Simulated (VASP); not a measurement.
# How the atoms sit in AlFe

AlFe (space group Pm3̄m, No. 221); a = 2.817 Å. This is the relaxed structure, by LDA in VASP.

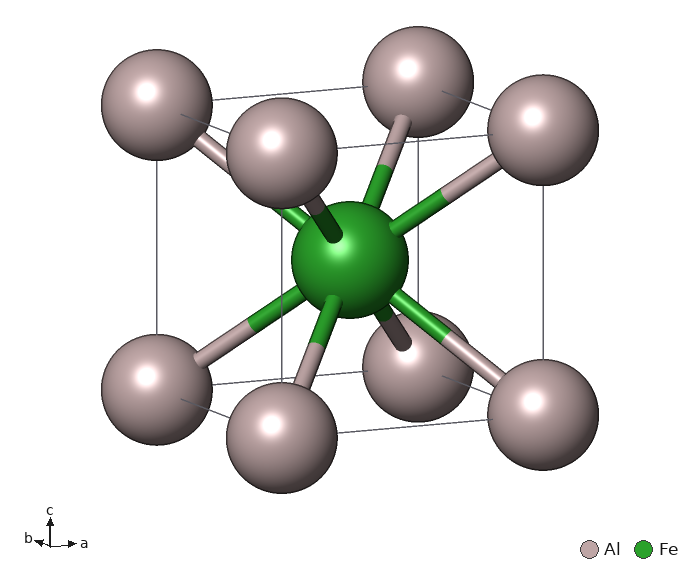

Thin lines mark the conventional cell.

Around each Al lie eight Fe, at the corners of a regular cube, 2.44 Å away. Each Fe has eight Al neighbours, 2.44 Å away, at the corners of a regular cube.

The conventional cell holds 1 formula unit in 22.4 Å³, which makes a density of 6.15 g/cm³.

Cost of the run (VASP, cell relaxation, LDA, spin-polarised, AlFe, 2 atoms, k-mesh 16×16×16, cutoff 450 eV): 29 s of wall time on 4 MPI ranks of AMD EPYC 7R43 (Zen 3), shared host.
